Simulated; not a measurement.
# Atoms in LaCrAsO

LaCrAsO, tetragonal, space group P4/nmm (No. 129), with a = 4.015 Å and c = 8.512 Å. This is the relaxed structure, by PBEsol with D3(BJ) dispersion.

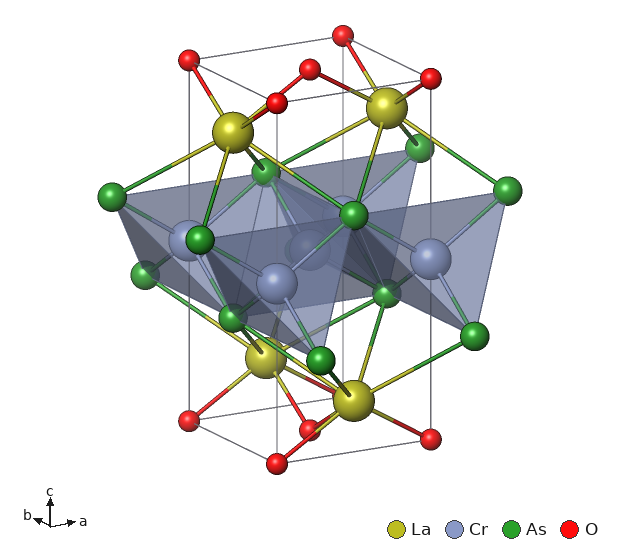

The Cr atoms sit inside the shaded polyhedra. The frame is the conventional cell. Atoms beyond the cell are drawn where they complete the neighbours of those inside.

Around each La lie four O and four As, at the corners of a distorted square antiprism, four at 2.34 Å and four at 3.33 Å. Each Cr has four As neighbours, 2.40 Å away, at the corners of a tetrahedron. The CrAs₄ tetrahedra share edges and corners with one another. Each As is bound to four Cr and four La. Each O is bound to four La. The bonds link all atoms into one three-dimensional net.

The conventional cell holds 2 formula units in 137.2 Å³, which makes a density of 6.82 g/cm³.

Cost of the run (cell relaxation, PBEsol+D3(BJ), spin-polarised, LaCrAsO, 8 atoms, k-mesh 8×8×4, cutoff 420 eV): 93 s of wall time on 8 threads of Arm Neoverse V2, shared host.
